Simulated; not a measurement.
# Bands of SiO₂ along high-symmetry lines

SiO₂ in the tetragonal space group I4̄2d, a = 4.748 Å and c = 7.488 Å. The plot shows bands calculated with the LDA functional (a plane-wave cutoff of 420 eV and 6 × 6 × 6 k-points). Dots are the computed points. Zero is the top of the valence band.

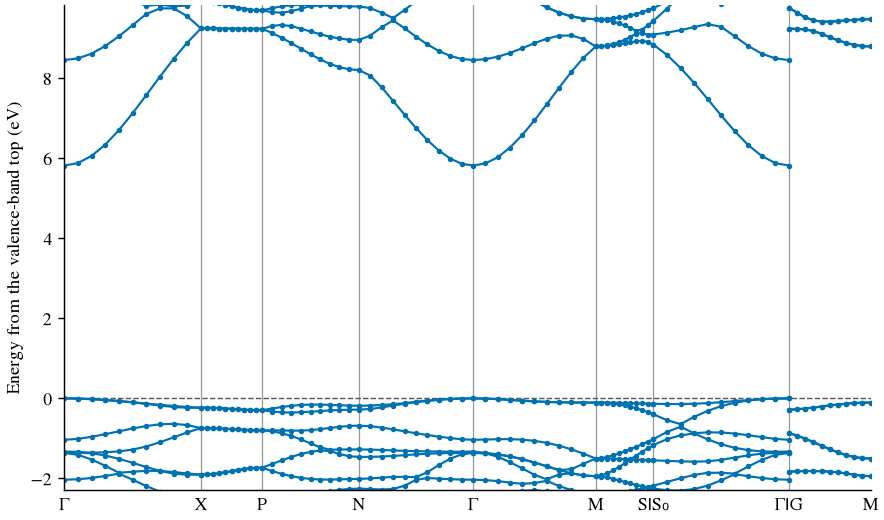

Both band edges lie at Γ on this path. The smallest gap on the path, 5.82 eV, is a vertical one to within 0.01 eV. Gaps from LDA tend to fall short of measured ones, often by a third or more.

Measured cost: 8.2 s on 8 threads of Arm Neoverse V2, shared host (SCF and bands, LDA, SiO2, 6 atoms, k-mesh 6×6×6, cutoff 420 eV).
